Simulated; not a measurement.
**MgB2C2 (Pnnm): V_C, q = +1**

Aim: the structure, spin and electronic states of V_C in MgB2C2 (Pnnm) with charge +1. The model is a cell of 80 host atoms with 1 C taken out.

Program: an electronic-structure code. Level of theory: plane-wave PAW DFT, PBEsol; relaxation and single points of a defect supercell at fixed charge in a uniform background. Results are calculated unless marked as measured.

### 1. The starting structure

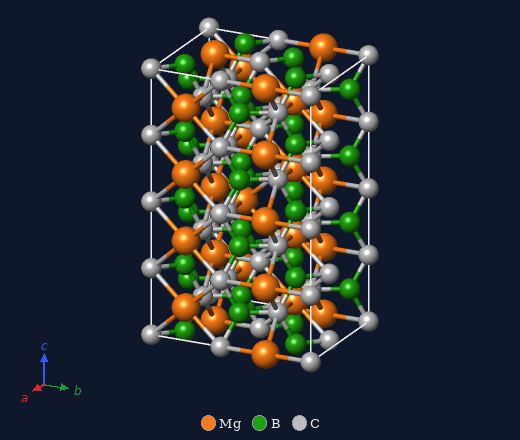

The starting structure, seen slightly off an axis (magnesium orange, boron green, carbon light grey). Some periodic images of atoms are drawn too.

The cell holds 79 atoms: 16 Mg, 32 B and 31 C. Its edges and angles: a = 8.529 Å, b = 8.529 Å, c = 11.064 Å, α = 90.0°, β = 90.0°, γ = 65.6°. It derives from MgB2C2 (space group Pnnm). Nearest the centre at fractional (0.497, 0.282, 0.625): B45 at 1.57 Å, B71 at 1.59 Å, B52 at 1.59 Å, Mg44 at 2.33 Å, Mg63 at 2.33 Å, Mg42 at 2.39 Å, C77 at 2.72 Å, C57 at 2.72 Å. The cell carries charge +1.

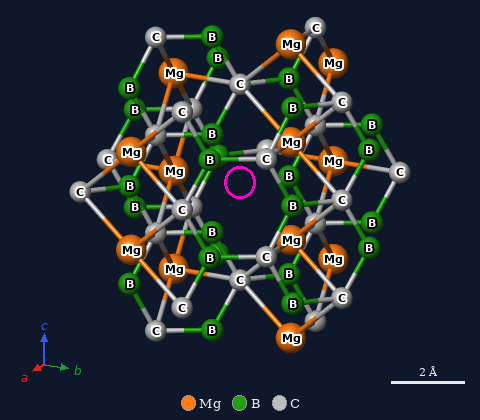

The atoms within 5 Å of the centre. A ring marks the centre wherever it is empty.

Structure file:

```xyz
79
Lattice="4.6170 7.1710 0.0000 -4.6170 7.1710 0.0000 0.0000 0.0000 11.0636" Properties=species:S:1:pos:R:3 pbc="T T T"
Mg   -2.3085    3.5855    1.3829
Mg    2.3085    3.5855    1.3829
Mg    0.0000    0.0000    0.0000
Mg    0.0000    7.1710    0.0000
B    -0.5350    5.2320    1.3829
B    -0.5350   12.4030    1.3829
B     0.5350    1.9390    1.3829
B     0.5350    9.1100    1.3829
B    -1.7735    8.8175    0.0000
B     2.8435    8.8175    0.0000
B    -2.8435    5.5245    0.0000
B     1.7735    5.5245    0.0000
C    -0.9958    1.5835    1.3829
C    -0.9958    8.7545    1.3829
C     0.9958    5.5875    1.3829
C     0.9958   12.7585    1.3829
C    -1.3128    5.1690    0.0000
C     3.3043    5.1690    0.0000
C    -3.3043    9.1730    0.0000
C     1.3128    9.1730    0.0000
Mg   -2.3085    3.5855    4.1488
Mg    2.3085    3.5855    4.1488
Mg    0.0000    0.0000    2.7659
Mg    0.0000    7.1710    2.7659
B    -0.5350    5.2320    4.1488
B    -0.5350   12.4030    4.1488
B     0.5350    1.9390    4.1488
B     0.5350    9.1100    4.1488
B    -1.7735    8.8175    2.7659
B     2.8435    8.8175    2.7659
B    -2.8435    5.5245    2.7659
B     1.7735    5.5245    2.7659
C    -0.9958    1.5835    4.1488
C    -0.9958    8.7545    4.1488
C     0.9958    5.5875    4.1488
C     0.9958   12.7585    4.1488
C    -1.3128    5.1690    2.7659
C     3.3043    5.1690    2.7659
C    -3.3043    9.1730    2.7659
C     1.3128    9.1730    2.7659
Mg   -2.3085    3.5855    6.9147
Mg    2.3085    3.5855    6.9147
Mg    0.0000    0.0000    5.5318
Mg    0.0000    7.1710    5.5318
B    -0.5350    5.2320    6.9147
B    -0.5350   12.4030    6.9147
B     0.5350    1.9390    6.9147
B     0.5350    9.1100    6.9147
B    -1.7735    8.8175    5.5318
B     2.8435    8.8175    5.5318
B    -2.8435    5.5245    5.5318
B     1.7735    5.5245    5.5318
C    -0.9958    1.5835    6.9147
C    -0.9958    8.7545    6.9147
C     0.9958   12.7585    6.9147
C    -1.3128    5.1690    5.5318
C     3.3043    5.1690    5.5318
C    -3.3043    9.1730    5.5318
C     1.3128    9.1730    5.5318
Mg   -2.3085    3.5855    9.6806
Mg    2.3085    3.5855    9.6806
Mg    0.0000    0.0000    8.2977
Mg    0.0000    7.1710    8.2977
B    -0.5350    5.2320    9.6806
B    -0.5350   12.4030    9.6806
B     0.5350    1.9390    9.6806
B     0.5350    9.1100    9.6806
B    -1.7735    8.8175    8.2977
B     2.8435    8.8175    8.2977
B    -2.8435    5.5245    8.2977
B     1.7735    5.5245    8.2977
C    -0.9958    1.5835    9.6806
C    -0.9958    8.7545    9.6806
C     0.9958    5.5875    9.6806
C     0.9958   12.7585    9.6806
C    -1.3128    5.1690    8.2977
C     3.3043    5.1690    8.2977
C    -3.3043    9.1730    8.2977
C     1.3128    9.1730    8.2977
```

Known beforehand: the electronic dielectric constant, (10.49, 6.47, 9.37), and the static one, (15.98, 10.31, 13.23), computed on the host (DFPT, PBEsol).

The cell's shortest repeat is 8.5 Å.

The run is spin-polarised, with the moment locked to 1 μB.

### 2. Relaxation, PBEsol

Each atom starts 0.05 Å or so off its site in a random direction: a symmetric start keeps its symmetry, and would miss off-centre moves and Jahn–Teller distortions. Forces are taken at the zone centre alone. The cell holds 1 electron fewer than the neutral one, with a uniform background that keeps it neutral on the whole. The electron count is odd, so at least one spin is unpaired; this run locks the moment at 1 μB.

qp1_M1.relax/input.yaml

```yaml
crystal:
  lattice:
    - [4.61704896, 7.1710112, 0.0]
    - [-4.61704896, 7.1710112, 0.0]
    - [0.0, 0.0, 2.76589616]
  atoms:
    - { symbol: Mg, position: [0.0, 0.5, 0.5] }
    - { symbol: Mg, position: [0.5, 0.0, 0.5] }
    - { symbol: Mg, position: [0.0, 0.0, 0.0] }
    - { symbol: Mg, position: [0.5, 0.5, 0.0] }
    - { symbol: B, position: [0.30686491, 0.42274145, 0.5] }
    - { symbol: B, position: [0.80686491, 0.92274145, 0.5] }
    - { symbol: B, position: [0.19313509, 0.07725855, 0.5] }
    - { symbol: B, position: [0.69313509, 0.57725855, 0.5] }
    - { symbol: B, position: [0.42274145, 0.80686491, 0.0] }
    - { symbol: B, position: [0.92274145, 0.30686491, 0.0] }
    - { symbol: B, position: [0.07725855, 0.69313509, 0.0] }
    - { symbol: B, position: [0.57725855, 0.19313509, 0.0] }
    - { symbol: C, position: [0.00257364, 0.21824658, 0.5] }
    - { symbol: C, position: [0.50257364, 0.71824658, 0.5] }
    - { symbol: C, position: [0.49742636, 0.28175342, 0.5] }
    - { symbol: C, position: [0.99742636, 0.78175342, 0.5] }
    - { symbol: C, position: [0.21824658, 0.50257364, 0.0] }
    - { symbol: C, position: [0.71824658, 0.00257364, 0.0] }
    - { symbol: C, position: [0.28175342, 0.99742636, 0.0] }
    - { symbol: C, position: [0.78175342, 0.49742636, 0.0] }
  supercell: [1, 1, 4]
  defects: [{ vacancy: 54 }]
total_charge: 1
basis:
  ecutwfc: 420
  xc_grid: 2
hamiltonian:
  xc: pbesol
kpoints:
  mp_grid: { grid: [1, 1, 1] }
magnetization:
  spin_polarized: true
  initial_magnetization: 1
  spin_locking: { lock_magnetization: hard }
scf:
  occupations: { method: fixed }
  max_iter: 60
output:
  forces: true
  charged_corrections:
    epsilon: [10.49, 6.47, 9.37]
    static_epsilon: [15.98, 10.31, 13.23]
relax:
  f_tol: 0.02
  max_steps: 80
  random_displacement: { amplitude: 0.05, seed: 6867 }
checkpoint:
  write: "../qp1_M1.relax.run"
  compress: false
  write_wavefunctions: true
  write_every: 100000
```

Command:

```bash
$ dft run input.yaml --threads 4 --pin off --max-ram 6594MiB --backend cpu --events-out ev --progress --plain --runs-dir out
```

Numbers of over 12 decimals in the logs are rounded to 6 here.

What it wrote:

```text
[... repeated set-up lines and file paths are left out, and long positions are rounded to six places ...]
Engine: dft, aarch64-unknown-linux-gnu
Pseudopotentials: kind: paw
Pseudopotential: Mg, paw, valence charge 10, recommended cutoff 420 eV (normal), Mg.paw
Pseudopotential: B, paw, valence charge 3, recommended cutoff 420 eV (normal), B.paw
Pseudopotential: C, paw, valence charge 4, recommended cutoff 420 eV (normal), C.paw
Functional definition: PBEsol
  exchange = pbesol_x
  correlation = pbesol_c
Crystal: 79 atoms, lattice volume = 732.606 Å³
Basis set: ecut = 420 eV, 14317 PW (Γ), exchange–correlation on 120×120×150 points (8 copies of the dense FFT grid, shifted against one another)
Bands: 269, of which v1, the nominal top of the filled ones, is band 190 counted from 1 (189 counted from 0)
Symmetry: 1 space group operations
k-points: 1
Non-local potential: Mg, projectors of the file, l = 0: 3, l = 1: 2, l = 2: 1
Non-local potential: B, projectors of the file, l = 0: 2, l = 1: 2, l = 2: 1
Non-local potential: C, projectors of the file, l = 0: 2, l = 1: 2, l = 2: 1
PAW form: soft (Blöchl's): semilocal exchange-correlation on the pseudo side does not see the compensation charge
PAW frozen core: Mg, regenerated for the run's functional, and the local potential with it (the file was generated under x = pbe(κ = 0.804, μ = 0.219515), c = pbe(β = 0.066725))
PAW frozen core: B, regenerated for the run's functional, and the local potential with it (the file was generated under x = pbe(κ = 0.804, μ = 0.219515), c = pbe(β = 0.066725))
PAW frozen core: C, regenerated for the run's functional, and the local potential with it (the file was generated under x = pbe(κ = 0.804, μ = 0.219515), c = pbe(β = 0.066725))
PAW one-centre angular grid: Mg, 110 points (default); XC on 64 Gauss nodes
PAW one-centre angular grid: B, 110 points (default); XC on 64 Gauss nodes
PAW one-centre angular grid: C, 110 points (default); XC on 64 Gauss nodes
Initial density: superposition of atomic densities (chi_scale 0.1, normalization cell, long waves kept (reshape's long-wave potential 0.15 eV rms))
Starting moments: Σ|m| = 1 μB on 79 of 79 sites
Initial wavefunctions: pseudopotential atomic-orbital guess
Functional: x = pbesol(κ = 0.804, μ = 0.123457), c = pbesol(β = 0.046)
SCF iter   1: F=—  HF=-43175.503657 eV  |F-HF|=—  |Δ(HF+E_count)|=         —  Δρ=5.51e-2 (↑5.40e-2 ↓5.51e-2)  dr2=1.07e2  dr2_m=3.52e-2  M=1.000 μB ∫|m|=1.006 μB  β_m=0.30  ethr=3.10e-3  ⟨swp⟩=5.0  Hψ=1712  notcnv=0  defer=148
preconditioner: auto → Resta (q_TF=auto, 2.444 Å⁻¹)  ε∞=3.8  [insulator: Δε(μ)=0.387 eV  Ē_g=13.063 eV  n_scr=194 (ndim 8)  ℏωp=21.7 eV  f_vac=0.000  ε∞_Penn≈3.8]
spin=Collinear: Resta preconditioning applied to the charge; magnetization (m = ρ↑ − ρ↓) channel mixes plain (no charge-response kernel on spin).
SCF iter   2: F=—  HF=-43154.905335 eV  |F-HF|=—  |Δ(HF+E_count)|=    2.06e1  Δρ=3.54e-2 (↑3.46e-2 ↓3.54e-2)  dr2=4.30e1  dr2_m=1.68e-2  M=1.000 μB ∫|m|=1.017 μB  β_m=0.54  ethr=3.10e-3  ⟨swp⟩=2.0  Hψ=810  notcnv=0  defer=148
SCF iter   3: F=—  HF=-43140.335820 eV  |F-HF|=—  |Δ(HF+E_count)|=    1.46e1  Δρ=6.83e-3 (↑6.63e-3 ↓6.83e-3)  dr2=1.67e0  dr2_m=2.34e-3  M=1.000 μB ∫|m|=1.156 μB  β_m=0.65  ethr=3.10e-3  ⟨swp⟩=2.5  Hψ=739  notcnv=0  defer=152
SCF iter   4: F=—  HF=-43139.887478 eV  |F-HF|=—  |Δ(HF+E_count)|=   4.48e-1  Δρ=1.71e-3 (↑1.71e-3 ↓1.70e-3)  dr2=1.17e-1  dr2_m=5.08e-4  M=1.000 μB ∫|m|=1.147 μB  β_m=0.81  ethr=4.41e-4  ⟨swp⟩=2.0  Hψ=773  notcnv=0  defer=154
SCF iter   5: F=—  HF=-43139.890465 eV  |F-HF|=—  |Δ(HF+E_count)|=   2.99e-3  Δρ=6.39e-4 (↑6.39e-4 ↓5.85e-4)  dr2=2.29e-2  dr2_m=1.01e-4  M=1.000 μB ∫|m|=1.158 μB  β_m=0.79  ethr=3.09e-5  ⟨swp⟩=3.0  Hψ=647  notcnv=0  defer=155
SCF iter   6: F=—  HF=-43139.890110 eV  |F-HF|=—  |Δ(HF+E_count)|=   3.55e-4  Δρ=2.00e-4 (↑2.00e-4 ↓1.93e-4)  dr2=1.52e-3  dr2_m=1.27e-5  M=1.000 μB ∫|m|=1.161 μB  β_m=0.87  ethr=6.04e-6  ⟨swp⟩=3.0  Hψ=588  notcnv=0  defer=155
SCF iter   7: F=—  HF=-43139.890969 eV  |F-HF|=—  |Δ(HF+E_count)|=   8.58e-4  Δρ=7.30e-5 (↑7.30e-5 ↓6.93e-5)  dr2=3.90e-4  dr2_m=1.35e-6  M=1.000 μB ∫|m|=1.162 μB  β_m=0.86  ethr=4.01e-7  ⟨swp⟩=2.0  Hψ=709  notcnv=0  defer=155
SCF iter   8: F=—  HF=-43139.890995 eV  |F-HF|=—  |Δ(HF+E_count)|=   2.63e-5  Δρ=2.60e-5 (↑2.60e-5 ↓2.48e-5)  dr2=5.18e-5  dr2_m=1.65e-7  M=1.000 μB ∫|m|=1.163 μB  β_m=0.80  ethr=1.03e-7  ⟨swp⟩=2.0  Hψ=562  notcnv=0  defer=155
SCF iter   9: F=-43139.890993 eV  HF=-43139.890993 eV  |F-HF|=3.13e-7  |Δ(HF+E_count)|=   1.87e-6  Δρ=7.14e-6 (↑6.82e-6 ↓7.14e-6)  dr2=2.12e-6  dr2_m=1.82e-8  M=1.000 μB ∫|m|=1.162 μB  ethr=2.64e-9  ⟨swp⟩=3.5  Hψ=1213  notcnv=0
SCF 1 converged in 9 iterations: F = -43139.890993 eV  dr2 = 2.12e-6
  greatest PAW one-centre occupation: 1.000 electrons in one spin orbital (limit 2), on the Mg atom at site 23 (counted from 0), in its partial waves of l = 0
relax step   1: F+E_penalty+E_count = -43139.89099266 eV  Δ(F+E_penalty+E_count) = +0.000e0 eV  max|allowed force component| = 2.839e0 eV/Å  Δτ_max = 0.0000 Å  (9 SCF iters, dr2 threshold 1.00e-5 eV, accepted)
[... the SCF cycles and remarks between the steps are left out from here to the last step ...]
relax step   2: F+E_penalty+E_count = -43141.97379087 eV  Δ(F+E_penalty+E_count) = -2.083e0 eV  max|allowed force component| = 1.736e0 eV/Å  Δτ_max = 0.0945 Å  (6 SCF iters, dr2 threshold 1.00e-4 eV, accepted)
relax step   3: F+E_penalty+E_count = -43142.43742413 eV  Δ(F+E_penalty+E_count) = -4.636e-1 eV  max|allowed force component| = 4.876e-1 eV/Å  Δτ_max = 0.2000 Å  (6 SCF iters, dr2 threshold 1.00e-4 eV, accepted)
relax step   4: F+E_penalty+E_count = -43142.51758059 eV  Δ(F+E_penalty+E_count) = -8.016e-2 eV  max|allowed force component| = 5.764e-1 eV/Å  Δτ_max = 0.1509 Å  (6 SCF iters, dr2 threshold 1.87e-5 eV, accepted)
relax step   5: F+E_penalty+E_count = -43142.64526874 eV  Δ(F+E_penalty+E_count) = -1.277e-1 eV  max|allowed force component| = 7.092e-2 eV/Å  Δτ_max = 0.0569 Å  (5 SCF iters, dr2 threshold 2.62e-5 eV, accepted)
relax step   6: F+E_penalty+E_count = -43142.65048813 eV  Δ(F+E_penalty+E_count) = -5.219e-3 eV  max|allowed force component| = 2.712e-2 eV/Å  Δτ_max = 0.0100 Å  (7 SCF iters, accepted)
SCF iter   1: F=—  HF=-43142.651723 eV  |F-HF|=—  |Δ(HF+E_count)|=         —  Δρ=2.87e-4 (↑2.82e-4 ↓2.87e-4)  dr2=1.86e-3  dr2_m=3.48e-6  M=1.000 μB ∫|m|=1.169 μB  β_m=0.30  ethr=6.38e-6  ⟨swp⟩=4.5  Hψ=926  notcnv=0  defer=155
SCF iter   2: F=—  HF=-43142.651430 eV  |F-HF|=—  |Δ(HF+E_count)|=   2.93e-4  Δρ=2.03e-4 (↑2.00e-4 ↓2.03e-4)  dr2=8.35e-4  dr2_m=1.83e-6  M=1.000 μB ∫|m|=1.169 μB  β_m=0.62  ethr=4.91e-7  ⟨swp⟩=1.0  Hψ=554  notcnv=0  defer=152
SCF iter   3: F=—  HF=-43142.651218 eV  |F-HF|=—  |Δ(HF+E_count)|=   2.12e-4  Δρ=2.36e-5 (↑2.35e-5 ↓2.36e-5)  dr2=9.79e-6  dr2_m=5.99e-8  M=1.000 μB ∫|m|=1.169 μB  β_m=0.66  ethr=2.20e-7  ⟨swp⟩=2.0  Hψ=726  notcnv=0  defer=148
SCF iter   4: F=—  HF=-43142.651417 eV  |F-HF|=—  |Δ(HF+E_count)|=   1.99e-4  Δρ=6.99e-6 (↑6.99e-6 ↓6.99e-6)  dr2=9.18e-7  dr2_m=1.06e-8  M=1.000 μB ∫|m|=1.169 μB  β_m=0.79  ethr=2.58e-9  ⟨swp⟩=2.0  Hψ=737  notcnv=0  defer=148
SCF iter   5: F=—  HF=-43142.651417 eV  |F-HF|=—  |Δ(HF+E_count)|=   2.15e-7  Δρ=1.53e-6 (↑1.53e-6 ↓1.47e-6)  dr2=1.09e-7  dr2_m=1.02e-9  M=1.000 μB ∫|m|=1.169 μB  β_m=0.80  ethr=2.64e-11  ⟨swp⟩=4.0  Hψ=1327  notcnv=0
SCF iter   6: F=-43142.651417 eV  HF=-43142.651417 eV  |F-HF|=1.28e-9  |Δ(HF+E_count)|=   6.03e-9  Δρ=5.33e-7 (↑5.33e-7 ↓5.11e-7)  dr2=1.15e-8  dr2_m=1.70e-10  M=1.000 μB ∫|m|=1.169 μB  ethr=2.64e-11  ⟨swp⟩=3.0  Hψ=1099  notcnv=0
SCF 7 converged in 6 iterations: F = -43142.651417 eV  dr2 = 1.15e-8
relax step   7: F+E_penalty+E_count = -43142.65141683 eV  Δ(F+E_penalty+E_count) = -9.287e-4 eV  max|allowed force component| = 1.845e-2 eV/Å  Δτ_max = 0.0086 Å  (6 SCF iters, accepted)
NSCF: frozen V_eff on 1 k-points
the band table was solved once a step of the walk had ended and its energy, with any forces and stress, was formed, with the checks that follow a solve (2579 applications of the Hamiltonian). They found nothing against the state; [...]
SCF converged after 6 iterations
Stability checked in part: among states of this total moment the steps that led to this state did not find it unstable. No probe was made; neither looks for a lower state of another moment (fixed_total_moment; see scf.lower_state_search)
Magnetization: 1.0000 μB (190.0000 up, 189.0000 down)
Absolute magnetization: 1.1721 μB (∫|ρ↑−ρ↓|, with the PAW one-centre terms)
Spin contamination: 0.0036 ħ² per cell (⟨S²⟩ above its minimum at these occupations)
Per-site moments (μB) at R_I (Å): [(0.00151958, 0.950463), (1.2082894484739206e-5, 0.948315), (0.000824605, 0.947708), [... 76 left out ...]
Free energy (F): -43142.651417 eV
Harris-Foulkes:  -43142.651417 eV  (|F-HF|=1.28e-9)
Internal energy: -43142.651417 eV  (E = F + TS)
E sigma→0 (E₀):  -43142.651417 eV
Fermi energy:    8.699005 (↑ 8.699005, ↓ 7.664361) eV
--- Per-component energies (eV) ---
  E_band       = -4915.135096
  E_kinetic    = 5580.479663
  E_local      = -30314.934931  (includes V_loc(G=0)·N_el)
  E_nonlocal   = 2743.716814
  E_hartree    = 10723.840050
  E_xc         = -2974.826982
  E_vxc        = -3671.895523  (∫ρ·V_xc dr)
  E_paw        = -9857.550940  (= ΣΔE_a)
  E_vpaw       = -700.182148  (= ΣTr[D̂ρ^β])
  E_aug_tail   = 0.000130  (compensation charges beyond the density's cutoff)
  E_ewald      = -19045.441882
  E_core_change = 2.066662  (= ΣΔE_core)
  E_smearing   = -0.000000  (= −TS)
  E_closure    = -0.000000  (closes the sum)
  E_deformation_potential = 16.434427  (in the stress; not in F)
  Σ components = -43142.651417   (vs F -43142.651417, Δ=0.00e0)
--- Forces (eV/Å), atoms counted from 1 ---
  atom   1  Mg     0.00334218    -0.00312450    -0.00029686
  atom   2  Mg    -0.00018893    -0.00113806     0.00067425
  [... 39 atoms left out ...]
  atom  42  Mg     0.01844656    -0.01486811     0.00028306
  [... 1 atom left out ...]
  atom  44  Mg     0.00113103    -0.00012187     0.00162775
  atom  45  B      0.00431881     0.00463607     0.00035117
  [... 6 atoms left out ...]
  atom  52  B     -0.00019164     0.00343371    -0.00314940
  [... 3 atoms left out ...]
  atom  56  C     -0.00036981    -0.00173278     0.00368556
  atom  57  C      0.00078905    -0.00331179     0.00384781
  [... 5 atoms left out ...]
  atom  63  Mg     0.00253695    -0.00163575    -0.00161405
  [... 7 atoms left out ...]
  atom  71  B     -0.00643631     0.00426301    -0.00798380
  [... 4 atoms left out ...]
  atom  76  C     -0.00192826     0.00120557    -0.00173484
  atom  77  C      0.00331818    -0.00231095     0.00397214
  [... 2 atoms left out ...]
  max |Σ_I F_I| component: 1.82e-5 eV/Å
--- Charged-cell corrections in eV (Makov–Payne, q = +1.000 e, ε = [15.980, 10.310, 13.230]) ---
  F (periodic)     = -43142.651417  (uncorrected; the corrections below are reported, never added to it)
  E_corr1          = +0.170678  (monopole, q²α_M/2ε̄L, of the cell on which ε is isotropic)
  F Makov-Payne    = -43142.480739  (F + E_corr1; no measured alignment; for a localised charge, not one spread in a band: unchecked)
  no potential alignment in this run, which stands beside a crystal: run the host's input off dft write-host-input, and read the two finished runs by dft place-levels (neither reads a slab, a wire or a sheet, whose cell leaves a vacuum)
--- Band table (eV) ---
  k-point 0 ↑: bands = ["-66.8888", "-66.8872", "-66.8692", "-66.8386", [... 261 left out ...] "16.9741", "17.1133", "17.2512", "17.3262"]
  k-point 0 ↓: bands = ["-66.8887", "-66.8871", "-66.8611", "-66.8375", [... 261 left out ...] "17.0193", "17.1593", "17.2759", "17.3829"]
--- Relaxed structure (7 steps of the walk, 7 accepted, 0 SCFs on fresh bases) ---
  F+E_penalty+E_count = -43142.65141683 eV   max|allowed force component| = 1.845e-2 eV/Å
  atoms:
    - { symbol: Mg, position: [-0.001224, 0.497570, 0.125021] }
    - { symbol: Mg, position: [0.498625, 0.000365, 0.125018] }
    [... 39 atoms left out ...]
    - { symbol: Mg, position: [0.490661, 0.018081, 0.625024] }
    [... 1 atom left out ...]
    - { symbol: Mg, position: [0.493725, 0.505537, 0.500698] }
    - { symbol: B, position: [0.307230, 0.420899, 0.624965] }
    [... 6 atoms left out ...]
    - { symbol: B, position: [0.583892, 0.189285, 0.485881] }
    [... 3 atoms left out ...]
    - { symbol: C, position: [0.222326, 0.498506, 0.500354] }
    - { symbol: C, position: [0.717581, 0.007952, 0.501838] }
    [... 5 atoms left out ...]
    - { symbol: Mg, position: [0.493683, 0.505577, 0.749291] }
    [... 7 atoms left out ...]
    - { symbol: B, position: [0.584220, 0.189132, 0.764366] }
    [... 4 atoms left out ...]
    - { symbol: C, position: [0.222336, 0.498419, 0.749630] }
    - { symbol: C, position: [0.717640, 0.007854, 0.748203] }
    [... 2 atoms left out ...]
```

The job ended after 47 s (4 threads of Arm Neoverse V2, shared host; peak memory 1.4 GiB).

(Continued in part 2 of 2.)

[Logs are printed without paths, hosts, clocks, repeated set-up lines and the standing remarks that a program may print on its own settings, such as how far it seeks lower states.]

[Hosts, paths, dates, database ids (printed as entryN), source tags and the programs' standing remarks are cut or masked in the printed files.]

[A defect's name tells the site on which it was built; relaxed atoms can leave that site.]

[For some hosts the program warned that the k-mesh of the response run may be too coarse for force constants and the static dielectric constant; such warnings are not shown here.]
